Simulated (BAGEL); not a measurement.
# C2H3ClF2 (1-chloro-1,1-difluoroethane): HF/cc-pVDZ (density fitting with cc-pvqz-jkfit)

What is the vertical singlet–triplet gap of C2H3ClF2 (1-chloro-1,1-difluoroethane) at HF/cc-pVDZ (density fitting with cc-pvqz-jkfit)? 

The calculation is run with BAGEL 1.2.2.

1 further run of the same task is left out (it didn't finish).

**Measured values to compare with.**

NIST CCCBDB quotes, for the gas: dipole moment 2.14 D.

The results are compared with them further down.

## Step 1: The structure to begin with

C2H3ClF2: 8 atoms, total charge 0, spin state singlet. As SMILES, `CC(F)(F)Cl`. Geometry: relaxed at PBE0-D4/def2-TZVP.

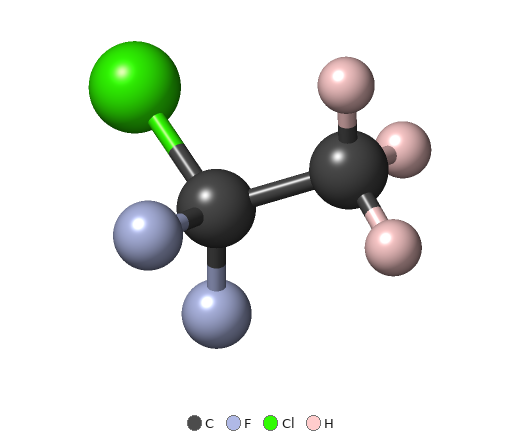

Viewed from a chosen angle; carbon dark grey, fluorine light blue, chlorine green, hydrogen pink.

## Step 2: The energy at HF/cc-pVDZ (density fitting with cc-pvqz-jkfit)

The input, calc.json:

```json
{ "bagel": [

{
  "title": "molecule",
  "basis": "cc-pvdz.json",
  "df_basis": "cc-pvqz-jkfit",
  "angstrom": true,
  "geometry": [
    { "atom": "C", "xyz": [      -0.591960,      -0.305640,       0.477310 ] },
    { "atom": "C", "xyz": [       0.524930,       0.179790,      -0.395910 ] },
    { "atom": "F", "xyz": [       1.713900,       0.014330,       0.206290 ] },
    { "atom": "F", "xyz": [       0.571970,      -0.511300,      -1.546500 ] },
    { "atom": "Cl", "xyz": [       0.352900,       1.905700,      -0.801400 ] },
    { "atom": "H", "xyz": [      -0.600880,       0.257090,       1.409000 ] },
    { "atom": "H", "xyz": [      -0.428120,      -1.363800,       0.687730 ] },
    { "atom": "H", "xyz": [      -1.542750,      -0.176190,      -0.036530 ] }
  ]
},

{
  "title": "hf"
},

{
  "title": "print",
  "file": "orbitals.molden",
  "orbitals": true
}

]}
```

The basis set cc-pVDZ is read from a file made from the Basis Set Exchange's data (not shown).

On the command line:

```
$ BAGEL_NUM_THREADS=1 BAGEL calc.json > calc.out
```

The program printed:

```text
* using 1 threads per process

  ===============================================================
  ===============================================================

  *** Geometry ***

  { "atom" : "C", "xyz" : [     -1.118642,     -0.577576,      0.901985 ] },
  { "atom" : "C", "xyz" : [      0.991974,      0.339754,     -0.748161 ] },
  { "atom" : "F", "xyz" : [      3.238802,      0.027080,      0.389832 ] },
  { "atom" : "F", "xyz" : [      1.080867,     -0.966217,     -2.922461 ] },
  { "atom" : "Cl", "xyz" : [      0.666884,      3.601251,     -1.514427 ] },
  { "atom" : "H", "xyz" : [     -1.135499,      0.485830,      2.662624 ] },
  { "atom" : "H", "xyz" : [     -0.809030,     -2.577208,      1.299621 ] },
  { "atom" : "H", "xyz" : [     -2.915375,     -0.332951,     -0.069032 ] },

  Number of auxiliary basis functions:      725

  Since a DF basis is specified, we compute 2- and 3-index integrals:
    o Being stored without compression. Storage requirement is 0.046 GB

  Number of basis functions:       89
  Number of electrons      :       50

    * METHOD: MOLECULE                             0.60

  *** RHF ***

  === Nuclear Repulsion ===
   246.3847390504

      * DIIS with orbital gradients will be used.

  === RHF iteration (cc-pvdz.json) ===
      0       -735.65313684          0.01574794           0.15
      1       -735.81159575          0.01024067           0.15
      2       -735.87887595          0.00146262           0.15
      3       -735.88093261          0.00048448           0.15
      4       -735.88111601          0.00006206           0.15
      5       -735.88112346          0.00002010           0.15
      6       -735.88112419          0.00000608           0.15
      7       -735.88112427          0.00000225           0.15
      8       -735.88112428          0.00000074           0.15
      9       -735.88112428          0.00000017           0.15
     10       -735.88112428          0.00000005           0.15
     11       -735.88112428          0.00000002           0.15
     12       -735.88112428          0.00000001           0.14
    * SCF iteration converged.

    * Permanent dipole moment:
           (    0.720035,     0.291888,    -0.556632) a.u.

    * METHOD: HF                                   2.20

    * METHOD: PRINT                                0.02

  ===============================================================
```

It took 3 s on 1 thread of Arm Neoverse V1, shared host; peak memory 0.17 GiB.

## Step 3: The triplet at the same level

The input, calc.json:

```json
{ "bagel": [

{
  "title": "molecule",
  "basis": "cc-pvdz.json",
  "df_basis": "cc-pvqz-jkfit",
  "angstrom": true,
  "geometry": [
    { "atom": "C", "xyz": [   -0.591960,   -0.305640,    0.477310 ] },
    { "atom": "C", "xyz": [    0.524930,    0.179790,   -0.395910 ] },
    { "atom": "F", "xyz": [    1.713900,    0.014330,    0.206290 ] },
    { "atom": "F", "xyz": [    0.571970,   -0.511300,   -1.546500 ] },
    { "atom": "Cl", "xyz": [    0.352900,    1.905700,   -0.801400 ] },
    { "atom": "H", "xyz": [   -0.600880,    0.257090,    1.409000 ] },
    { "atom": "H", "xyz": [   -0.428120,   -1.363800,    0.687730 ] },
    { "atom": "H", "xyz": [   -1.542750,   -0.176190,   -0.036530 ] }
  ]
},
{
  "title": "uhf",
  "nopen": 2
},
{
  "title": "print",
  "file": "orbitals.molden",
  "orbitals": true
}

]}
```

The basis set cc-pVDZ is read from a file made from the Basis Set Exchange's data (not shown).

On the command line:

```
$ BAGEL_NUM_THREADS=1 BAGEL calc.json > calc.out
```

The program printed:

```text
* using 1 threads per process

  ===============================================================
  ===============================================================

  *** Geometry ***

  { "atom" : "C", "xyz" : [     -1.118642,     -0.577576,      0.901985 ] },
  { "atom" : "C", "xyz" : [      0.991974,      0.339754,     -0.748161 ] },
  { "atom" : "F", "xyz" : [      3.238802,      0.027080,      0.389832 ] },
  { "atom" : "F", "xyz" : [      1.080867,     -0.966217,     -2.922461 ] },
  { "atom" : "Cl", "xyz" : [      0.666884,      3.601251,     -1.514427 ] },
  { "atom" : "H", "xyz" : [     -1.135499,      0.485830,      2.662624 ] },
  { "atom" : "H", "xyz" : [     -0.809030,     -2.577208,      1.299621 ] },
  { "atom" : "H", "xyz" : [     -2.915375,     -0.332951,     -0.069032 ] },

  Number of auxiliary basis functions:      725

  Since a DF basis is specified, we compute 2- and 3-index integrals:
    o Being stored without compression. Storage requirement is 0.046 GB

  Number of basis functions:       89
  Number of electrons      :       50

    * METHOD: MOLECULE                             0.61

  *** Open-shell HF ***

  === Nuclear Repulsion ===
   246.3847390504

      * DIIS with orbital gradients will be used.

  === UHF iteration (cc-pvdz.json) ===
      0       -735.35850172          0.02650583           0.31
      1       -735.53573307          0.01727178           0.31
      2       -735.58729644          0.00985393           0.31
      3       -735.61118896          0.00208248           0.31
      4       -735.61586316          0.00089118           0.31
      5       -735.61685128          0.00060202           0.31
      6       -735.61765940          0.00044271           0.32
      7       -735.61821914          0.00031623           0.31
      8       -735.61869969          0.00011441           0.32
      9       -735.61875197          0.00005025           0.33
     10       -735.61876060          0.00002101           0.32
     11       -735.61876267          0.00000798           0.32
     12       -735.61876297          0.00000316           0.32
     13       -735.61876307          0.00000139           0.32
     14       -735.61876309          0.00000093           0.32
     15       -735.61876310          0.00000065           0.32
     16       -735.61876310          0.00000046           0.31
     17       -735.61876310          0.00000033           0.32
     18       -735.61876310          0.00000022           0.32
     19       -735.61876310          0.00000013           0.32
     20       -735.61876310          0.00000005           0.31
     21       -735.61876310          0.00000002           0.31
     22       -735.61876310          0.00000001           0.31
     23       -735.61876310          0.00000001           0.30
     24       -735.61876310          0.00000001           0.30
    * SCF iteration converged.

    * S^2 (UHF) is 2.0139

    * Permanent dipole moment:
           (    0.670803,    -0.370403,    -0.325958) a.u.

    * METHOD: UHF                                  8.16

    * METHOD: PRINT                                0.02

  ===============================================================
```

Run time: 9 s. Hardware: 1 thread of Arm Neoverse V1, shared host; peak memory 0.17 GiB.

## Step 4: Summary of results

Level: HF/cc-pVDZ (density fitting with cc-pvqz-jkfit).

| quantity | value |
| --- | --- |
| singlet: total energy | -735.88112 Eh |
| singlet: dipole moment | 2.43 D |
| singlet: HOMO energy | -12.78 eV |
| singlet: LUMO energy | 5.10 eV |
| singlet: HOMO–LUMO gap | 17.87 eV |
| triplet: total energy | -735.61876 Eh |
| triplet: dipole moment | 2.12 D |
| triplet: ⟨S²⟩ | 2.014 |
| vertical energy of the triplet above the singlet | 7.139 eV |

In words: At this shape the triplet lies 7.14 eV (689 kJ/mol) above the singlet. At HF/cc-pVDZ: Experiment gives 2.14 D for the dipole moment (NIST CCCBDB), so the computed value is 0.29 D (14 %) too high.
